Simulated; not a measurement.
**CO2 (Cmce): what size, symmetry and threads cost in G0W0**

Wanted: scaling of time and memory of G0W0 for CO2 (Cmce), at one physical accuracy.

Main program and level: unnamed code; G0W0 on LDA, plane waves, PAW.

## Step 1: Starting point

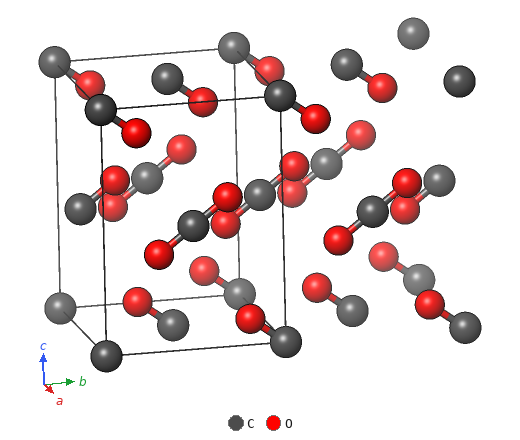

The starting structure, seen slightly off an axis (carbon dark grey, oxygen red). 1×2×1 cells are drawn. This picture shows the conventional cell, with its axes. Bonds to atoms that aren't drawn are left out. Some periodic images of atoms are drawn too.

The cell is the Materials Project's (PBE, PBE+U or r2SCAN) relaxed one; the ions were relaxed with LDA. The default PAW set here is soft_2. Its files were made with PBE.

## Step 2: 6 atoms (1×1×1 cells), 4×4×2 mesh

Now the one-shot GW correction: screening in the RPA, then the self-energy of the levels asked for.

input.yaml

```yaml
crystal:
  lattice:
    - [2.63591123, -2.38737812, 0.0]
    - [2.63591123, 2.38737812, 0.0]
    - [0.0, 0.0, 6.58717491]
  atoms:
    - { symbol: C, position: [0.0, 0.0, 0.0] }
    - { symbol: C, position: [0.5, 0.5, 0.5] }
    - { symbol: O, position: [0.8052637924, 0.1947362076, 0.8944082801] }
    - { symbol: O, position: [0.1947362076, 0.8052637924, 0.1055917199] }
    - { symbol: O, position: [0.6947362076, 0.3052637924, 0.3944082801] }
    - { symbol: O, position: [0.3052637924, 0.6947362076, 0.6055917199] }
kpoints:
  mp_grid: { grid: [4, 4, 2] }
hamiltonian:
  xc: lda
scf:
  occupations: { method: fixed }
gw:
  n_empty_bands: 87
  ecut_chi: 60.0
  qp_bands: [v1, c1]
  qp_kpoints: band_edges
  screening: { model: contour_deformation }
```

Run with:

```
dft run input.yaml --threads 16 --pin off --max-ram 36864MiB --backend cpu --events-out ev --progress --plain --runs-dir out
```

Numbers of over 12 decimals in the logs are rounded to 6 here.

Output:

```text
Engine: dft, aarch64-unknown-linux-gnu
Pseudopotentials: kind: paw
Pseudopotential: C, paw, valence charge 4, recommended cutoff 420 eV (normal), C.paw
Pseudopotential: O, paw, valence charge 6, recommended cutoff 420 eV (normal), O.paw
Functional definition: SPW92
  exchange = slater_x
  correlation = pw_c
Crystal: 6 atoms, lattice volume = 82.905 Å³
Basis set: ecut = 420 eV, 1601 PW (Γ)
Bands: 22, of which v1, the nominal top of the filled ones, is band 16 counted from 1 (15 counted from 0)
Symmetry: 8 space group operations
Space group: Cmce (ITA 64), of the structure as read, at distance tolerance 4.4e-5 Å
k-points: 14 of 32
Non-local potential: C, projectors of the file, l = 0: 2, l = 1: 2, l = 2: 1
Non-local potential: O, projectors of the file, l = 0: 2, l = 1: 2, l = 2: 1
PAW form: soft (Blöchl's): semilocal exchange-correlation on the pseudo side does not see the compensation charge
PAW frozen core: C, regenerated for the run's functional, and the local potential with it (the file was generated under x = pbe(κ = 0.804, μ = 0.219515), c = pbe(β = 0.066725))
PAW frozen core: O, regenerated for the run's functional, and the local potential with it (the file was generated under x = pbe(κ = 0.804, μ = 0.219515), c = pbe(β = 0.066725))
PAW one-centre angular grid: C, 110 points (default); XC on 64 Gauss nodes
PAW one-centre angular grid: O, 110 points (default); XC on 64 Gauss nodes
Initial density: superposition of atomic densities (neutral atoms: chi_scale 0, normalization atom), corrected by the library's trained network
Initial wavefunctions: pseudopotential atomic-orbital guess
Functional: x = slater, c = lda
SCF iter   1: F=—  HF=-2704.005269 eV  |F-HF|=—  |Δ(HF+E_count)|=         —  Δρ=1.14e-2  dr2=8.98e-2  ethr=1.77e-3  ⟨swp⟩=4.0  Hψ=1248  notcnv=0  defer=34
preconditioner: auto → none  [insulator: Δε(μ)=6.232 eV  Ē_g=15.842 eV  n_scr=16 (ndim 8)  ℏωp=23.1 eV  f_vac=0.143  ε∞_Penn≈3.1]
SCF iter   2: F=—  HF=-2703.985978 eV  |F-HF|=—  |Δ(HF+E_count)|=   1.93e-2  Δρ=6.42e-3  dr2=2.31e-2  ethr=2.81e-4  ⟨swp⟩=2.0  Hψ=647  notcnv=0  defer=53
SCF iter   3: F=—  HF=-2703.980019 eV  |F-HF|=—  |Δ(HF+E_count)|=   5.96e-3  Δρ=2.03e-3  dr2=1.89e-3  ethr=7.23e-5  ⟨swp⟩=2.0  Hψ=527  notcnv=0  defer=56
SCF iter   4: F=—  HF=-2703.979678 eV  |F-HF|=—  |Δ(HF+E_count)|=   3.40e-4  Δρ=5.66e-4  dr2=1.50e-4  ethr=5.91e-6  ⟨swp⟩=2.9  Hψ=429  notcnv=0  defer=54
SCF iter   5: F=—  HF=-2703.979660 eV  |F-HF|=—  |Δ(HF+E_count)|=   1.82e-5  Δρ=6.01e-5  dr2=7.74e-7  ethr=4.67e-7  ⟨swp⟩=2.6  Hψ=485  notcnv=0  defer=24
SCF iter   6: F=—  HF=-2703.979660 eV  |F-HF|=—  |Δ(HF+E_count)|=   3.30e-7  Δρ=2.12e-5  dr2=2.40e-7  ethr=3.13e-10  ⟨swp⟩=9.1  Hψ=1270  notcnv=0
SCF iter   7: F=-2703.979660 eV  HF=-2703.979660 eV  |F-HF|=1.06e-8  |Δ(HF+E_count)|=   7.86e-8  Δρ=5.16e-6  dr2=1.40e-8  ethr=3.13e-10  ⟨swp⟩=2.0  Hψ=588  notcnv=0
SCF 1 converged in 7 iterations: F = -2703.979660 eV  dr2 = 1.40e-8
[...]
NSCF: frozen V_eff on 14 k-points
G₀W₀ screening: q 1/14
[... further progress lines ...]
NSCF: frozen V_eff on 1 k-points
NSCF: frozen V_eff on 1 k-points
SCF converged after 7 iterations
Free energy (F): -2703.979660 eV
Harris-Foulkes:  -2703.979660 eV  (|F-HF|=1.06e-8)
Internal energy: -2703.979660 eV  (E = F + TS)
E sigma→0 (E₀):  -2703.979660 eV
Fermi energy:    -1.760133 eV
--- Per-component energies (eV) ---
  E_band       = -291.647891
  E_kinetic    = 866.671134
  E_local      = -2318.835450  (includes V_loc(G=0)·N_el)
  E_nonlocal   = 260.873174
  E_hartree    = 770.570354
  E_xc         = -374.493859
  E_vxc        = -477.218606  (∫ρ·V_xc dr)
  E_paw        = -773.742818  (= ΣΔE_a)
  E_vpaw       = -164.294708  (= ΣTr[D̂ρ^β])
  E_aug_tail   = 0.010068  (compensation charges beyond the density's cutoff)
  E_ewald      = -1135.545614
  E_core_change = 0.513351  (= ΣΔE_core)
  E_smearing   = -0.000000  (= −TS)
  E_closure    = -0.000000  (closes the sum)
  Σ components = -2703.979660   (vs F -2703.979660, Δ=0.00e0)
--- Band table (eV; the first three rows and the last of 14) ---
  k-point 0: bands = [... 12 lower, -2.7773, -2.7161, -2.4199, -2.3517, 4.6146, 5.2971, 5.9067, 5.9922, ... 2 higher]
  k-point 1: bands = [... 12 lower, -2.6008, -2.6008, -2.5184, -2.5184, 5.6295, 5.6295, 5.6981, 5.6981, ... 2 higher]
  k-point 2: bands = [... 12 lower, -2.6735, -2.3857, -2.3160, -2.1754, 5.5672, 5.5933, 6.0386, 6.2029, ... 2 higher]
  k-point 13: bands = [... 12 lower, -2.4655, -2.4655, -2.0599, -2.0599, 6.5822, 6.5822, 7.1438, 7.1438, ... 2 higher]
--- G₀W₀: contour deformation, 5 samples at zero and on the imaginary axis and 1 off it, 32 q-points, 87 empty bands' worth ---
  eigenvalues of the whole cell's RPA ε∞ on this k-mesh (on a slab, of 1 + 4πα/V) = 1.7283, 2.0149, 2.2112; static W/v taken at q = 0 is 0.507044
  bands read: the sum over 103 bands ends inside a degenerate multiplet in 8 slots, whose members it reads at an even weight; the widest, k=1: bands 103 to 104 (counted from 1) at 1/2 each
  gw.qp_kpoints: band_edges: 14 of 14 stored k-points solved, in 1 pass; an edge of the gap read off the rows below is read off those points alone
  `?` marks the rows in doubt; gw_qp.tsv's column doubts and the gw_qp event give each row's grounds
    ik  band        ε_KS         Σx   Σc(E_QP)       V_xc       Z   E_QP_lin       E_QP  E_QP is
     0    16     -2.3517   -25.6280     3.5620   -20.2827  0.8226    -4.1598    -4.1349  root
     0    17      4.6146    -6.4087    -3.2249   -11.6045  0.8822     6.6063     6.5856  root
     1    16     -2.5184   -25.2570     3.5518   -19.8936  0.8228    -4.3562    -4.3300  root
     1    17      5.6295   -10.4396    -2.9002   -16.7731  0.8520     9.1368     9.0628  root
     2    16     -2.1754   -25.8128     3.5363   -20.5419  0.8231    -3.9329    -3.9099  root
     2    17      5.5672    -6.8950    -3.2749   -12.4474  0.8760     7.8746     7.8447  root
     3    16     -2.2109   -25.7813     3.5436   -20.5003  0.8230    -3.9714    -3.9482  root
     3    17      5.8694   -10.4695    -2.9970   -16.9467  0.8508     9.4291     9.3496  root
     4    16     -2.0519   -25.9239     3.5272   -20.6910  0.8234    -3.7794    -3.7576  root
     4    17      5.7697   -10.2794    -2.9740   -16.6683  0.8525     9.2589     9.1845  root
     5    16     -2.0127   -25.9720     3.5164   -20.7593  0.8235    -3.7305    -3.7090  root
     5    17      5.8462   -10.5095    -2.9795   -16.9664  0.8508     9.4025     9.3237  root
     6    16     -2.2241   -25.7573     3.5496   -20.4575  0.8228    -3.9980    -3.9744  root
     6    17      5.9662    -7.1261    -3.3968   -13.2064  0.8705     8.6941     8.6496  root
[...]
11    16     -2.1640   -25.8206     3.5368   -20.5482  0.8232    -3.9225    -3.8996  root
    11    17      6.2505   -10.1511    -3.1901   -16.8828  0.8502     9.8796     9.7921  root
    12    16     -1.7601   -26.3096     3.4971   -21.1845  0.8237    -3.4072    -3.3881  root
    12    17      5.9949   -10.7700    -2.9743   -17.2241  0.8497     9.5548     9.4747  root
    13    16     -2.0599   -25.7652     3.5047   -20.5600  0.8237    -3.7819    -3.7602  root
    13    17      6.5822   -11.1443    -3.2080   -18.0232  0.8442    10.3547    10.2531  root ?
```

Run time: 3 s. Hardware: 16 threads of Arm Neoverse V2, shared host; peak memory 0.66 GiB; 31 s of CPU time.

Reading the cycles: dr2 is the Hartree energy of the density residual (eV), the measure of convergence; HF is the Harris–Foulkes estimate of the energy, which meets the free energy F at convergence.

Numbers from this step:

```
bands summed                                 : 103
RPA ε∞ on this mesh (eigenvalues)            : 1.728, 2.015, 2.211
plane waves in the screening matrix          : 89
q-points in the mesh                         : 32
G0W0 gap on the mesh                         : 9.974 eV
k of the valence top                         : -0.5, -0.5, 0
k of the conduction bottom                   : 0, 0, 0
starting gap on the mesh                     : 6.375 eV
Z at the valence top                         : 0.8237
Z at the conduction bottom                   : 0.8822
least direct G0W0 gap on the computed points : 10.72 eV
```

The gap on the mesh goes from 6.37 eV to 9.97 eV, a correction of +3.60 eV. Between the two edge states, bare exchange in place of the xc potential would open the gap by 10.32 eV, and correlation takes back 6.72 eV.

## Step 3: No symmetry, 4×4×2 mesh

input.yaml: that of step 2 with these lines changed.

```diff
@@ -12,2 +12,3 @@
     - { symbol: O, position: [0.3052637924, 0.6947362076, 0.6055917199] }
+  symmetry: { detect: false }
 kpoints:
```

Output:

```text
[...]
Crystal: 6 atoms, lattice volume = 82.905 Å³
Basis set: ecut = 420 eV, 1601 PW (Γ)
Bands: 22, of which v1, the nominal top of the filled ones, is band 16 counted from 1 (15 counted from 0)
Symmetry: 1 space group operations
k-points: 20 of 32 (time reversal used)
[...]
17    17      6.3056   -10.7894    -3.1467   -17.5483  0.8470    10.0110     9.9178  root
    18    16     -1.7602   -26.3096     3.4972   -21.1845  0.8237    -3.4073    -3.3882  root
    18    17      5.9949   -10.7700    -2.9743   -17.2241  0.8497     9.5548     9.4747  root
    19    16     -2.0599   -25.7652     3.5047   -20.5600  0.8237    -3.7819    -3.7603  root
    19    17      6.5822   -11.1443    -3.2080   -18.0232  0.8442    10.3546    10.2531  root ?
[key lines of the parts left out:]
SCF converged after 8 iterations
Free energy (F): -2703.979660 eV
Fermi energy:    -1.760170 eV
```

Run time: 6 s. Hardware: 16 threads; peak memory 1.1 GiB; 66 s of CPU time.

Numbers from this step:

```yaml
bands_summed: 103
rpa_eps_infinity_on_this_mesh_eigenvalues: 1.728, 2.015, 2.211
plane_waves_in_the_screening_matrix: 89
g0w0_gap_on_the_mesh: 9.974 eV
k_of_the_valence_top: -0.5, -0.5, 0
k_of_the_conduction_bottom: 0, 0, 0
starting_gap_on_the_mesh: 6.375 eV
least_direct_g0w0_gap_on_the_computed_points: 10.72 eV
```

Against the run with 4×4×2 mesh, 87 empty bands, screening to 60 eV, the gap moves by +0.0001 eV.

## Step 4: 1 thread, 4×4×2 mesh

input.yaml: that of step 3 with these lines changed.

```diff
@@ -12,3 +12,2 @@
     - { symbol: O, position: [0.3052637924, 0.6947362076, 0.6055917199] }
-  symmetry: { detect: false }
 kpoints:
```

Run with:

```
dft run input.yaml --threads 1 --pin off --max-ram 36864MiB --backend cpu --events-out ev --progress --plain --runs-dir out
```

Output:

```text
[...]
Crystal: 6 atoms, lattice volume = 82.905 Å³
Basis set: ecut = 420 eV, 1601 PW (Γ)
Bands: 22, of which v1, the nominal top of the filled ones, is band 16 counted from 1 (15 counted from 0)
Symmetry: 8 space group operations
[...]
k-points: 14 of 32
[...]
11    17      6.2505   -10.1511    -3.1901   -16.8828  0.8502     9.8796     9.7921  root
    12    16     -1.7601   -26.3096     3.4971   -21.1845  0.8237    -3.4072    -3.3881  root
    12    17      5.9949   -10.7700    -2.9743   -17.2241  0.8497     9.5548     9.4747  root
    13    16     -2.0599   -25.7652     3.5047   -20.5600  0.8237    -3.7819    -3.7602  root
    13    17      6.5822   -11.1443    -3.2080   -18.0232  0.8442    10.3547    10.2531  root ?
[key lines of the parts left out:]
SCF converged after 7 iterations
Free energy (F): -2703.979660 eV
Fermi energy:    -1.760133 eV
```

Run time: 21 s. Hardware: 1 thread; peak memory 0.31 GiB.

(Unchanged from step 3.)

Against the run with 4×4×2 mesh, 87 empty bands, screening to 60 eV, the gap moves by +0.000 eV.

## Step 5: 2 threads, 4×4×2 mesh

input.yaml is that of step 4.

Run with:

```
dft run input.yaml --threads 2 --pin off --max-ram 36864MiB --backend cpu --events-out ev --progress --plain --runs-dir out
```

Output:

```text
[...]
Crystal: 6 atoms, lattice volume = 82.905 Å³
Basis set: ecut = 420 eV, 1601 PW (Γ)
Bands: 22, of which v1, the nominal top of the filled ones, is band 16 counted from 1 (15 counted from 0)
Symmetry: 8 space group operations
[...]
k-points: 14 of 32
[...]
11    17      6.2505   -10.1511    -3.1901   -16.8828  0.8502     9.8796     9.7921  root
    12    16     -1.7601   -26.3096     3.4971   -21.1845  0.8237    -3.4072    -3.3881  root
    12    17      5.9949   -10.7700    -2.9743   -17.2241  0.8497     9.5548     9.4747  root
    13    16     -2.0599   -25.7652     3.5047   -20.5600  0.8237    -3.7819    -3.7602  root
    13    17      6.5822   -11.1443    -3.2080   -18.0232  0.8442    10.3547    10.2531  root ?
[key lines of the parts left out:]
SCF converged after 7 iterations
Free energy (F): -2703.979660 eV
Fermi energy:    -1.760133 eV
```

It took 11 s on 2 threads; peak memory 0.32 GiB.

(Unchanged from step 3.)

Against the run with 4×4×2 mesh, 87 empty bands, screening to 60 eV, the gap moves by +0.000 eV.

## Step 6: 4 threads, 4×4×2 mesh

input.yaml is that of step 5.

Run with:

```
dft run input.yaml --threads 4 --pin off --max-ram 36864MiB --backend cpu --events-out ev --progress --plain --runs-dir out
```

Output:

```text
[...]
Crystal: 6 atoms, lattice volume = 82.905 Å³
Basis set: ecut = 420 eV, 1601 PW (Γ)
Bands: 22, of which v1, the nominal top of the filled ones, is band 16 counted from 1 (15 counted from 0)
Symmetry: 8 space group operations
[...]
k-points: 14 of 32
[...]
11    17      6.2505   -10.1511    -3.1901   -16.8828  0.8502     9.8796     9.7921  root
    12    16     -1.7601   -26.3096     3.4971   -21.1845  0.8237    -3.4072    -3.3881  root
    12    17      5.9949   -10.7700    -2.9743   -17.2241  0.8497     9.5548     9.4747  root
    13    16     -2.0599   -25.7652     3.5047   -20.5600  0.8237    -3.7819    -3.7602  root
    13    17      6.5822   -11.1443    -3.2080   -18.0232  0.8442    10.3547    10.2531  root ?
[key lines of the parts left out:]
SCF converged after 7 iterations
Free energy (F): -2703.979660 eV
Fermi energy:    -1.760133 eV
```

Wall time 6.4 s (4 threads); peak memory 0.38 GiB.

(Unchanged from step 3.)

Against the run with 4×4×2 mesh, 87 empty bands, screening to 60 eV, the gap moves by +0.000 eV.

## Step 7: 8 threads, 4×4×2 mesh

input.yaml is that of step 6.

Run with:

```
dft run input.yaml --threads 8 --pin off --max-ram 36864MiB --backend cpu --events-out ev --progress --plain --runs-dir out
```

Output:

```text
[...]
Crystal: 6 atoms, lattice volume = 82.905 Å³
Basis set: ecut = 420 eV, 1601 PW (Γ)
Bands: 22, of which v1, the nominal top of the filled ones, is band 16 counted from 1 (15 counted from 0)
Symmetry: 8 space group operations
[...]
k-points: 14 of 32
[...]
11    17      6.2505   -10.1511    -3.1901   -16.8828  0.8502     9.8796     9.7921  root
    12    16     -1.7601   -26.3096     3.4971   -21.1845  0.8237    -3.4072    -3.3881  root
    12    17      5.9949   -10.7700    -2.9743   -17.2241  0.8497     9.5548     9.4747  root
    13    16     -2.0599   -25.7652     3.5047   -20.5600  0.8237    -3.7819    -3.7602  root
    13    17      6.5822   -11.1443    -3.2080   -18.0232  0.8442    10.3547    10.2531  root ?
[key lines of the parts left out:]
SCF converged after 7 iterations
Free energy (F): -2703.979660 eV
Fermi energy:    -1.760133 eV
```

Run time: 3.9 s. Hardware: 8 threads; peak memory 0.49 GiB.

(Unchanged from step 3.)

Against the run with 4×4×2 mesh, 87 empty bands, screening to 60 eV, the gap moves by +0.000 eV.

## Step 8: 12 atoms (2×1×1 cells), 2×4×2 mesh

input.yaml

```yaml
crystal:
  lattice:
    - [5.27182246, -4.77475624, 0.0]
    - [2.63591123, 2.38737812, 0.0]
    - [0.0, 0.0, 6.58717491]
  atoms:
    - { symbol: C, position: [0.0, 0.0, 0.0] }
    - { symbol: C, position: [0.25, 0.5, 0.5] }
    - { symbol: O, position: [0.4026318962, 0.1947362076, 0.8944082801] }
    - { symbol: O, position: [0.0973681038, 0.8052637924, 0.1055917199] }
    - { symbol: O, position: [0.3473681038, 0.3052637924, 0.3944082801] }
    - { symbol: O, position: [0.1526318962, 0.6947362076, 0.6055917199] }
    - { symbol: C, position: [0.5, 0.0, 0.0] }
    - { symbol: C, position: [0.75, 0.5, 0.5] }
    - { symbol: O, position: [0.9026318962, 0.1947362076, 0.8944082801] }
    - { symbol: O, position: [0.5973681038, 0.8052637924, 0.1055917199] }
    - { symbol: O, position: [0.8473681038, 0.3052637924, 0.3944082801] }
    - { symbol: O, position: [0.6526318962, 0.6947362076, 0.6055917199] }
kpoints:
  mp_grid: { grid: [2, 4, 2] }
hamiltonian:
  xc: lda
scf:
  occupations: { method: fixed }
gw:
  n_empty_bands: 174
  ecut_chi: 60.0
  qp_bands: [v1, c1]
  qp_kpoints: band_edges
  screening: { model: contour_deformation }
```

Run with:

```
dft run input.yaml --threads 16 --pin off --max-ram 36864MiB --backend cpu --events-out ev --progress --plain --runs-dir out
```

Output:

```text
[...]
Crystal: 12 atoms, lattice volume = 165.810 Å³
Basis set: ecut = 420 eV, 3223 PW (Γ)
Bands: 44, of which v1, the nominal top of the filled ones, is band 32 counted from 1 (31 counted from 0)
Symmetry: 8 space group operations
[...]
k-points: 12 of 16
[...]
3    33      5.8693   -10.4696    -2.9973   -16.9468  0.8508     9.4288     9.3493  root
[...]
10    32     -1.9862   -26.0111     3.5127   -20.8181  0.8235    -3.6874    -3.6664  root
    10    33      5.9491   -10.6395    -2.9966   -17.1221  0.8502     9.5151     9.4351  root
    11    32     -2.0780   -25.8688     3.5187   -20.6466  0.8234    -3.8033    -3.7815  root
    11    33      6.3055   -10.7894    -3.1468   -17.5483  0.8470    10.0109     9.9177  root
[key lines of the parts left out:]
SCF converged after 6 iterations
Free energy (F): -5407.959321 eV
Fermi energy:    -1.760258 eV
```

The job ended after 8.6 s (16 threads; peak memory 1.7 GiB).

Numbers from this step:

```yaml
bands_summed: 206
rpa_eps_infinity_on_this_mesh_eigenvalues: 1.728, 2.015, 2.211
plane_waves_in_the_screening_matrix: 181
g0w0_gap_on_the_mesh: 9.974 eV
k_of_the_valence_top: 0, -0.5, 0
k_of_the_conduction_bottom: 0, 0, 0
starting_gap_on_the_mesh: 6.375 eV
least_direct_g0w0_gap_on_the_computed_points: 10.34 eV
```

The gap on the mesh goes from 6.37 eV to 9.97 eV, a correction of +3.60 eV. Between the two edge states, bare exchange in place of the xc potential would open the gap by 10.32 eV, and correlation takes back 6.72 eV.

(Part 1 of 2 ends here.)

[Paths, hosts, dates, memory and timing lines, banners, echoed tables and standing remarks are left out of the program output.]

[Logs are printed without paths, hosts, clocks, repeated set-up lines and the standing remarks that a program may print on its own settings, such as how far it seeks lower states.]

[Runs of the session that timed out or met a known fault of the program may be left out.]

[Cells called generated may have been cut or substituted from an entry of the Crystallography Open Database or the Materials Project.]

[Hosts, paths, dates, database ids (printed as entryN), source tags and the programs' standing remarks are cut or masked in the printed files.]
